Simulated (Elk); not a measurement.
**BP: what the settings do to the optical spectrum**

Settings are changed, step by step, from a base run on BP.

Program: Elk 11.2.3 (patched build). Level of theory: DFT, PBE, all-electron APW+lo, Dirac cores, scalar-relativistic bands, independent-particle optical response without local fields. Results are calculated unless marked as measured.

### Step 1. The starting structure

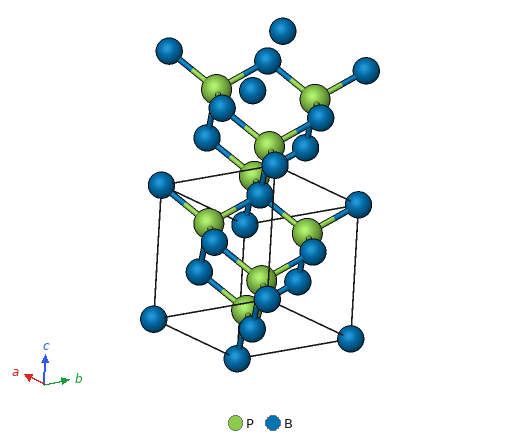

The cell as given, from a free direction (phosphorus green, boron blue). 1×1×2 cells are drawn. This picture shows the conventional cell, with its axes. Bonds to atoms that aren't drawn are left out. Some periodic images of atoms are drawn too.

### Step 2. Ground state

First the ground state: is it a metal or has it a gap?

This step: DFT, PBE, all-electron APW+lo, Dirac cores, scalar-relativistic bands, ground state (Elk 11.2.3 (patched build)).

File elk.in:

```
tasks
  0
  120

xctype
  20

nempty
  12

lorbcnd
  .true.

rgkmax
  7.0

swidth
  0.0018375

maxscl
  100

epsengy
  1e-05

sppath
  './'

avec
  0.000000000000 4.287788576776 4.287788576776
  4.287788576776 0.000000000000 4.287788576776
  4.287788576776 4.287788576776 0.000000000000

atoms
  2
  'P.in'
  1
  0.750000000000 0.750000000000 0.750000000000   0.000 0.000 0.000
  'B.in'
  1
  0.000000000000 0.000000000000 0.000000000000   0.000 0.000 0.000

ngridk
  13 13 13
```

The run is started by

```console
$ OMP_NUM_THREADS=4 elk
```

Numbers of over 12 decimals in the logs are rounded to 6 here.

Log:

```text
┌─────────────────────────┐
│ Elk code version 11.2.3 │
└─────────────────────────┘

All units are atomic (Hartree, Bohr, etc.)

┌─────────────────────────────────────────────────┐
│ Ground-state run starting from atomic densities │
└─────────────────────────────────────────────────┘

Lattice vectors :
   0.000000000       4.287788577       4.287788577
   4.287788577       0.000000000       4.287788577
   4.287788577       4.287788577       0.000000000

Reciprocal lattice vectors :
 -0.7326836660      0.7326836660      0.7326836660
[...]
species : 1 (P)
   atom 1                    :    12.97394537     (  0.9382265785E-03)
  species : 2 (B)
   atom 1                    :    3.703867203     (  0.1978622922E-03)
 total in muffin-tins        :    16.67781258
 total calculated charge     :    19.99911728
 total charge                :    20.00000000
 error                       :   0.8827214649E-03

┌──────────────────────────────┐
│ Self-consistent loop stopped │
└──────────────────────────────┘

Warning : core states of species 1 leak from the muffin-tin :   0.9382265785E-03

Warning : core states of species 2 leak from the muffin-tin :   0.1978622922E-03

Wrote STATE.OUT
[key lines of the parts left out:]
total energy                :     -366.97952746501
```

Elapsed: 17 s, on 4 threads of Arm Neoverse V2, shared host; peak memory 0.1 GiB; 63 s of CPU time.

This step gave:

```
total energy           : -367.0 Ha
Fermi energy           : 8.819 eV
DOS at the Fermi level : 6.72e-7 states/eV/cell
gap on the k-mesh      : 1.272 eV
direct gap on the mesh : 3.415 eV
```

There is a gap, 1.27 eV on this mesh (points off the mesh can give less), so no carriers' term is needed.

### Step 3. Independent particles

The spectrum is a sum over vertical transitions between filled and empty bands at the fixed density, so many empty bands are needed.

This step: DFT, PBE, all-electron APW+lo, Dirac cores, scalar-relativistic bands, independent-particle optical response without local fields (Elk 11.2.3 (patched build)).

Edit elk.in of step 2 so:

```diff
@@ -1,4 +1,6 @@
 tasks
-  0
-  120
+  121
+
+optcomp
+  1 1
 
@@ -17,9 +19,7 @@
 swidth
-  0.0018375
+  0.0055124
 
-maxscl
-  100
-
-epsengy
-  1e-05
+wplot
+  400 100 0
+  0.0 0.51449
```

The run is started by

```console
$ OMP_NUM_THREADS=4 elk
```

Log:

```text
┌─────────────────────────────────┐
│ Elk code version 11.2.3 started │
└─────────────────────────────────┘

Info(readinput): the functional depends on the density's gradient
 muffin-tin radial points multiplied by    2.00000
 (not where nrmtscf is given)

┌────────────────────┐
│ Current task : 121 │
└────────────────────┘
Info(checkmt): changed muffin-tin radius of species 1 (P) from   2.2000 to   2.0148
Info(checkmt): changed muffin-tin radius of species 2 (B) from   1.8000 to   1.6485

Info(findsymcrys): atomic basis shift (lattice) :
  0.2500000000      0.2500000000      0.2500000000
See GEOMETRY.OUT for new atomic positions

Info(dielectric):
 dielectric tensor written to EPSILON_ij.OUT
 optical conductivity written to SIGMA_ij.OUT
 for components
  i = 1, j = 1

┌──────────────────┐
│ Elk code stopped │
└──────────────────┘
```

It took 1.4 s on 4 threads; peak memory 0.04 GiB; 5.4 s of CPU time.

Numbers from this step:

```
electronic dielectric constant ε∞, mean over x, y and z (by symmetry where fewer were run) : 9.265
main peak of Im epsilon, first axis                                                        : 5.786 eV
```

The Im ε, E ∥ x has structure finer than the step of the table below, so its rows give means over 1 eV, whole bins alone (the curve runs from 0 to 14.0 eV). Peaks (eV: height): 5.8: 32.0, 6.6: 25.4.

Values under the direct gap are tails of Lorentzian lines. Table of Im ε, E ∥ x by photon energy; means over each step:

| photon energy (eV) | Im ε, E ∥ x |
| --- | --- |
| 1 | 0.0793 |
| 2 | 0.208 |
| 3 | 0.785 |
| 4 | 4.76 |
| 5 | 12.6 |
| 6 | 24.2 |
| 7 | 16.2 |
| 8 | 5.76 |
| 9 | 5.78 |
| 10 | 3.13 |
| 11 | 1.96 |
| 12 | 1.98 |
| 13 | 1.19 |

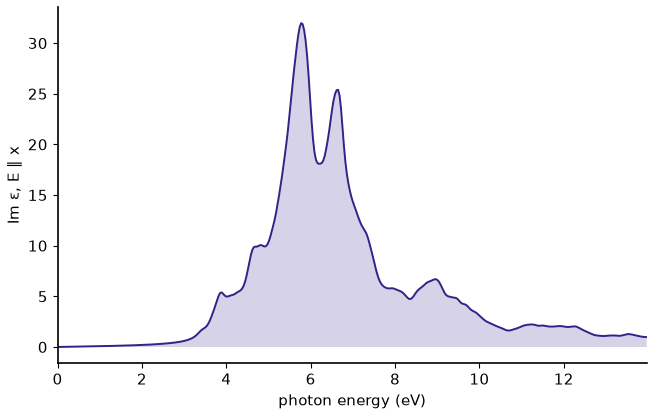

Im ε, E ∥ x against photon energy.

### Step 4. Scissors of 0.25 eV

A scissors shift moves all empty bands up rigidly, as a cheap stand-in for the quasiparticle correction.

Edit elk.in of step 3 so:

```diff
@@ -25,2 +25,5 @@
 
+scissor
+  0.009187
+
 sppath
```

The run is started by

```console
$ OMP_NUM_THREADS=4 elk
```

Log:

```text
┌─────────────────────────────────┐
│ Elk code version 11.2.3 started │
└─────────────────────────────────┘

Info(readinput): the functional depends on the density's gradient
 muffin-tin radial points multiplied by    2.00000
 (not where nrmtscf is given)

┌────────────────────┐
│ Current task : 121 │
└────────────────────┘
Info(checkmt): changed muffin-tin radius of species 1 (P) from   2.2000 to   2.0148
Info(checkmt): changed muffin-tin radius of species 2 (B) from   1.8000 to   1.6485

Info(findsymcrys): atomic basis shift (lattice) :
  0.2500000000      0.2500000000      0.2500000000
See GEOMETRY.OUT for new atomic positions

Info(dielectric):
 dielectric tensor written to EPSILON_ij.OUT
 optical conductivity written to SIGMA_ij.OUT
 for components
  i = 1, j = 1

┌──────────────────┐
│ Elk code stopped │
└──────────────────┘
```

Wall time 1.4 s (4 threads); peak memory 0.04 GiB; 5.3 s of CPU time.

Read-outs, printed or worked out from the files:

| Item | Value |
| --- | --- |
| electronic dielectric constant ε∞, mean over x, y and z (by symmetry where fewer were run) | 8.938 |
| main peak of Im epsilon, first axis | 6.036 eV |

The Im ε has structure finer than the step of the table below, so its rows give means over 1 eV, whole bins alone (the curve runs from 0 to 14.0 eV). Peaks (eV: height): base run 5.8: 32.0, 6.6: 25.4; scissors of 0.25 eV 6.0: 31.9, 6.9: 25.4.

The runs together. The Im ε by photon energy; means over each step:

| photon energy (eV) | base run | scissors of 0.25 eV |
| --- | --- | --- |
| 1 | 0.0793 | 0.0685 |
| 2 | 0.208 | 0.173 |
| 3 | 0.785 | 0.486 |
| 4 | 4.76 | 3.64 |
| 5 | 12.6 | 9.41 |
| 6 | 24.2 | 23.8 |
| 7 | 16.2 | 18.6 |
| 8 | 5.76 | 7.12 |
| 9 | 5.78 | 5.79 |
| 10 | 3.13 | 3.83 |
| 11 | 1.96 | 1.96 |
| 12 | 1.98 | 2.06 |
| 13 | 1.19 | 1.36 |

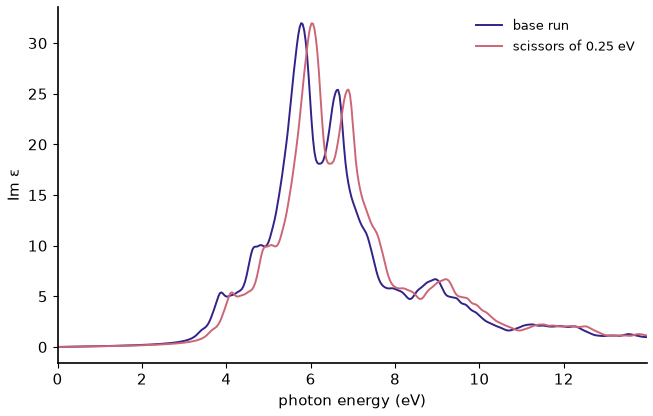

Im ε against photon energy.

ε∞ goes from 9.27 to 8.94 and the main peak goes from 5.79 to 6.04 eV, at about the same cost with the bands' step included (this step alone took 1.4 s, against 1.4 s).

### Step 5. Scissors of 0.5 eV

The gap is opened by hand; the transitions move up and the static response falls.

Edit elk.in of step 4 so:

```diff
@@ -26,3 +26,3 @@
 scissor
-  0.009187
+  0.018375
```

The run is started by

```console
$ OMP_NUM_THREADS=4 elk
```

Log:

```text
┌─────────────────────────────────┐
│ Elk code version 11.2.3 started │
└─────────────────────────────────┘

Info(readinput): the functional depends on the density's gradient
 muffin-tin radial points multiplied by    2.00000
 (not where nrmtscf is given)

┌────────────────────┐
│ Current task : 121 │
└────────────────────┘
Info(checkmt): changed muffin-tin radius of species 1 (P) from   2.2000 to   2.0148
Info(checkmt): changed muffin-tin radius of species 2 (B) from   1.8000 to   1.6485

Info(findsymcrys): atomic basis shift (lattice) :
  0.2500000000      0.2500000000      0.2500000000
See GEOMETRY.OUT for new atomic positions

Info(dielectric):
 dielectric tensor written to EPSILON_ij.OUT
 optical conductivity written to SIGMA_ij.OUT
 for components
  i = 1, j = 1

┌──────────────────┐
│ Elk code stopped │
└──────────────────┘
```

It took 1.4 s on 4 threads; peak memory 0.04 GiB.

Read-outs, printed or worked out from the files:

| Item | Value |
| --- | --- |
| electronic dielectric constant ε∞, mean over x, y and z (by symmetry where fewer were run) | 8.638 |
| main peak of Im epsilon, first axis | 6.286 eV |

The Im ε has structure finer than the step of the table below, so its rows give means over 1 eV, whole bins alone (the curve runs from 0 to 14.0 eV). Peaks (eV: height): base run 5.8: 32.0, 6.6: 25.4; scissors of 0.5 eV 6.3: 32.0, 7.1: 25.4.

The runs together. The Im ε by photon energy; means over each step:

| photon energy (eV) | base run | scissors of 0.5 eV |
| --- | --- | --- |
| 1 | 0.0793 | 0.0597 |
| 2 | 0.208 | 0.147 |
| 3 | 0.785 | 0.354 |
| 4 | 4.76 | 2.56 |
| 5 | 12.6 | 7.60 |
| 6 | 24.2 | 22.1 |
| 7 | 16.2 | 20.3 |
| 8 | 5.76 | 8.98 |
| 9 | 5.78 | 5.71 |
| 10 | 3.13 | 4.60 |
| 11 | 1.96 | 2.09 |
| 12 | 1.98 | 2.10 |
| 13 | 1.19 | 1.58 |

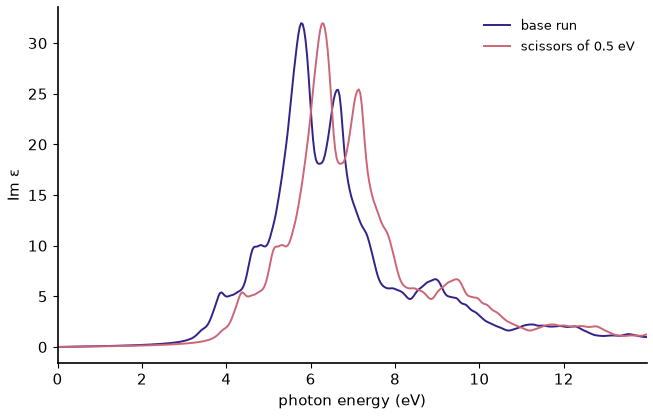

Im ε against photon energy.

ε∞ goes from 9.27 to 8.64 and the main peak goes from 5.79 to 6.29 eV, at about the same cost with the bands' step included (this step alone took 1.4 s, against 1.4 s).

### Step 6. Scissors of 0.75 eV

Edit elk.in of step 5 so:

```diff
@@ -26,3 +26,3 @@
 scissor
-  0.018375
+  0.027562
```

The run is started by

```console
$ OMP_NUM_THREADS=4 elk
```

Log:

```text
┌─────────────────────────────────┐
│ Elk code version 11.2.3 started │
└─────────────────────────────────┘

Info(readinput): the functional depends on the density's gradient
 muffin-tin radial points multiplied by    2.00000
 (not where nrmtscf is given)

┌────────────────────┐
│ Current task : 121 │
└────────────────────┘
Info(checkmt): changed muffin-tin radius of species 1 (P) from   2.2000 to   2.0148
Info(checkmt): changed muffin-tin radius of species 2 (B) from   1.8000 to   1.6485

Info(findsymcrys): atomic basis shift (lattice) :
  0.2500000000      0.2500000000      0.2500000000
See GEOMETRY.OUT for new atomic positions

Info(dielectric):
 dielectric tensor written to EPSILON_ij.OUT
 optical conductivity written to SIGMA_ij.OUT
 for components
  i = 1, j = 1

┌──────────────────┐
│ Elk code stopped │
└──────────────────┘
```

The job ended after 1.4 s (4 threads; peak memory 0.04 GiB; 5.3 s of CPU time).

This step gave:

- electronic dielectric constant ε∞, mean over x, y and z (by symmetry where fewer were run): 8.361
- main peak of Im epsilon, first axis: 6.536 eV

The Im ε has structure finer than the step of the table below, so its rows give means over 1 eV, whole bins alone (the curve runs from 0 to 14.0 eV). Peaks (eV: height): base run 5.8: 32.0, 6.6: 25.4; scissors of 0.75 eV 6.5: 32.0, 7.4: 25.4.

The runs together. Im ε against photon energy; means over each step:

| photon energy (eV) | base run | scissors of 0.75 eV |
| --- | --- | --- |
| 1 | 0.0793 | 0.0524 |
| 2 | 0.208 | 0.126 |
| 3 | 0.785 | 0.279 |
| 4 | 4.76 | 1.42 |
| 5 | 12.6 | 6.36 |
| 6 | 24.2 | 17.2 |
| 7 | 16.2 | 23.3 |
| 8 | 5.76 | 11.8 |
| 9 | 5.78 | 5.53 |
| 10 | 3.13 | 5.37 |
| 11 | 1.96 | 2.50 |
| 12 | 1.98 | 2.05 |
| 13 | 1.19 | 1.81 |

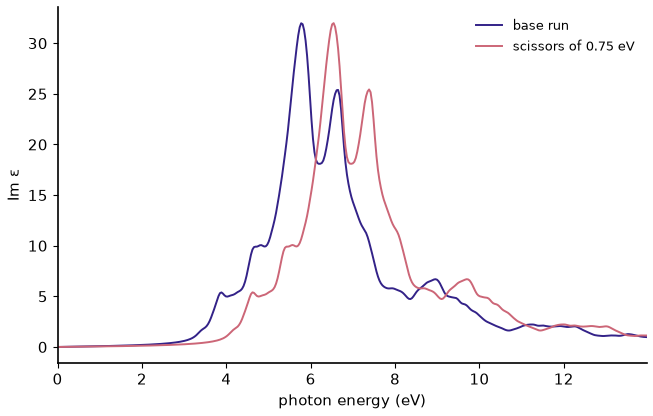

Im ε against photon energy.

ε∞ goes from 9.27 to 8.36 and the main peak goes from 5.79 to 6.54 eV, at about the same cost with the bands' step included (this step alone took 1.4 s, against 1.4 s).

### Step 7. Scissors of 1 eV

Edit elk.in of step 6 so:

```diff
@@ -26,3 +26,3 @@
 scissor
-  0.027562
+  0.036749
```

The run is started by

```console
$ OMP_NUM_THREADS=4 elk
```

Log:

```text
┌─────────────────────────────────┐
│ Elk code version 11.2.3 started │
└─────────────────────────────────┘

Info(readinput): the functional depends on the density's gradient
 muffin-tin radial points multiplied by    2.00000
 (not where nrmtscf is given)

┌────────────────────┐
│ Current task : 121 │
└────────────────────┘
Info(checkmt): changed muffin-tin radius of species 1 (P) from   2.2000 to   2.0148
Info(checkmt): changed muffin-tin radius of species 2 (B) from   1.8000 to   1.6485

Info(findsymcrys): atomic basis shift (lattice) :
  0.2500000000      0.2500000000      0.2500000000
See GEOMETRY.OUT for new atomic positions

Info(dielectric):
 dielectric tensor written to EPSILON_ij.OUT
 optical conductivity written to SIGMA_ij.OUT
 for components
  i = 1, j = 1

┌──────────────────┐
│ Elk code stopped │
└──────────────────┘
```

It took 1.4 s on 4 threads; peak memory 0.04 GiB.

This step gave:

| Quantity | Value |
| --- | --- |
| electronic dielectric constant ε∞, mean over x, y and z (by symmetry where fewer were run) | 8.104 |
| main peak of Im epsilon, first axis | 6.786 eV |

The Im ε has structure finer than the step of the table below, so its rows give means over 0.5 eV, whole bins alone (the curve runs from 0 to 14.0 eV). Peaks (eV: height): base run 5.77: 32.0, 6.65: 25.4; scissors of 1 eV 6.79: 32.0, 7.63: 25.4.

The runs together. The Im ε by photon energy; means over each step:

| photon energy (eV) | base run | scissors of 1 eV |
| --- | --- | --- |
| 0.5 | 0.0369 | 0.0221 |
| 1.0 | 0.0780 | 0.0459 |
| 1.5 | 0.129 | 0.0734 |
| 2.0 | 0.202 | 0.108 |
| 2.5 | 0.326 | 0.154 |
| 3.0 | 0.637 | 0.223 |
| 3.5 | 2.18 | 0.343 |
| 4.0 | 5.09 | 0.652 |
| 4.5 | 7.62 | 2.20 |
| 5.0 | 11.2 | 5.10 |
| 5.5 | 23.3 | 7.63 |
| 6.0 | 24.4 | 11.2 |
| 6.5 | 22.2 | 23.3 |
| 7.0 | 15.0 | 24.4 |
| 7.5 | 8.60 | 22.2 |
| 8.0 | 5.63 | 15.1 |
| 8.5 | 5.41 | 8.61 |
| 9.0 | 6.17 | 5.64 |
| 9.5 | 4.57 | 5.42 |
| 10.0 | 3.08 | 6.17 |
| 10.5 | 1.92 | 4.57 |
| 11.0 | 2.00 | 3.08 |
| 11.5 | 2.10 | 1.92 |
| 12.0 | 2.02 | 2.00 |
| 12.5 | 1.60 | 2.10 |
| 13.0 | 1.12 | 2.02 |
| 13.5 | 1.18 | 1.60 |

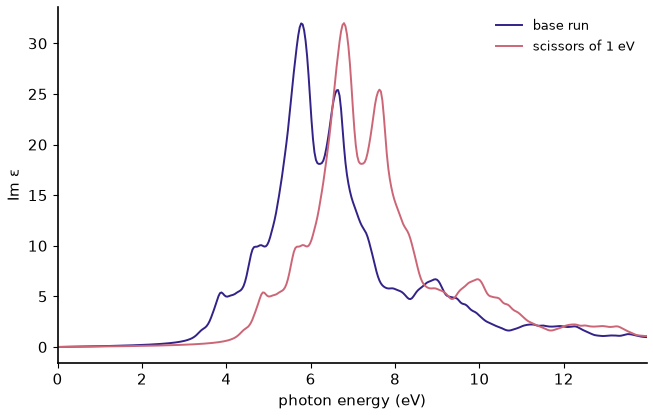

Im ε, plotted against photon energy.

ε∞ goes from 9.27 to 8.10 and the main peak goes from 5.79 to 6.79 eV, at about the same cost with the bands' step included (this step alone took 1.4 s, against 1.4 s).

### Step 8. Scissors of 1.5 eV

Edit elk.in of step 7 so:

```diff
@@ -26,3 +26,3 @@
 scissor
-  0.036749
+  0.055124
```

The run is started by

```console
$ OMP_NUM_THREADS=4 elk
```

Log:

```text
┌─────────────────────────────────┐
│ Elk code version 11.2.3 started │
└─────────────────────────────────┘

Info(readinput): the functional depends on the density's gradient
 muffin-tin radial points multiplied by    2.00000
 (not where nrmtscf is given)

┌────────────────────┐
│ Current task : 121 │
└────────────────────┘
Info(checkmt): changed muffin-tin radius of species 1 (P) from   2.2000 to   2.0148
Info(checkmt): changed muffin-tin radius of species 2 (B) from   1.8000 to   1.6485

Info(findsymcrys): atomic basis shift (lattice) :
  0.2500000000      0.2500000000      0.2500000000
See GEOMETRY.OUT for new atomic positions

Info(dielectric):
 dielectric tensor written to EPSILON_ij.OUT
 optical conductivity written to SIGMA_ij.OUT
 for components
  i = 1, j = 1

┌──────────────────┐
│ Elk code stopped │
└──────────────────┘
```

Run time: 1.4 s. Hardware: 4 threads; peak memory 0.04 GiB.

This step gave:

```
electronic dielectric constant ε∞, mean over x, y and z (by symmetry where fewer were run) : 7.642
main peak of Im epsilon, first axis                                                        : 7.286 eV
```

The Im ε has structure finer than the step of the table below, so its rows give means over 0.5 eV, whole bins alone (the curve runs from 0 to 14.0 eV). Peaks (eV: height): base run 5.77: 32.0, 6.65: 25.4; scissors of 1.5 eV 7.28: 32.0, 8.12: 25.4.

The runs together. Im ε against photon energy; means over each step:

| photon energy (eV) | base run | scissors of 1.5 eV |
| --- | --- | --- |
| 0.5 | 0.0369 | 0.0177 |
| 1.0 | 0.0780 | 0.0366 |
| 1.5 | 0.129 | 0.0578 |
| 2.0 | 0.202 | 0.0834 |
| 2.5 | 0.326 | 0.116 |
| 3.0 | 0.637 | 0.161 |
| 3.5 | 2.18 | 0.229 |
| 4.0 | 5.09 | 0.348 |
| 4.5 | 7.62 | 0.657 |
| 5.0 | 11.2 | 2.20 |
| 5.5 | 23.3 | 5.10 |
| 6.0 | 24.4 | 7.63 |
| 6.5 | 22.2 | 11.2 |
| 7.0 | 15.0 | 23.3 |
| 7.5 | 8.60 | 24.4 |
| 8.0 | 5.63 | 22.2 |
| 8.5 | 5.41 | 15.1 |
| 9.0 | 6.17 | 8.61 |
| 9.5 | 4.57 | 5.64 |
| 10.0 | 3.08 | 5.42 |
| 10.5 | 1.92 | 6.17 |
| 11.0 | 2.00 | 4.57 |
| 11.5 | 2.10 | 3.09 |
| 12.0 | 2.02 | 1.92 |
| 12.5 | 1.60 | 2.00 |
| 13.0 | 1.12 | 2.10 |
| 13.5 | 1.18 | 2.03 |

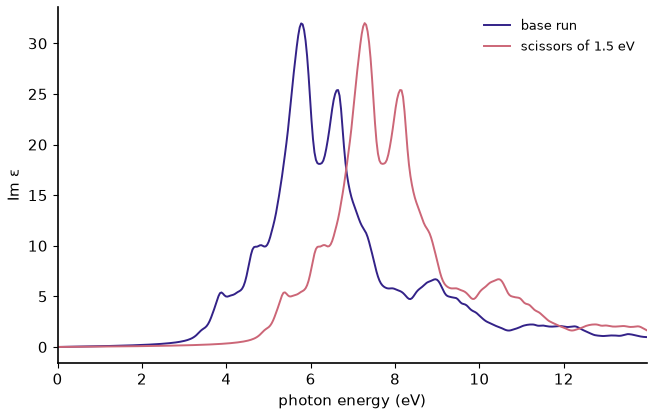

Im ε against photon energy.

ε∞ goes from 9.27 to 7.64 and the main peak goes from 5.79 to 7.29 eV, at about the same cost with the bands' step included (this step alone took 1.4 s, against 1.4 s).

[end of part 1 of 2]

[Machine, clock and banner lines and Python warnings are left out of the logs.]

[Logs are printed without paths, hosts, clocks, repeated set-up lines and the standing remarks that a program may print on its own settings, such as how far it seeks lower states.]

[Hosts, paths, dates, database ids (printed as entryN), source tags and the programs' standing remarks are cut or masked in the printed files.]
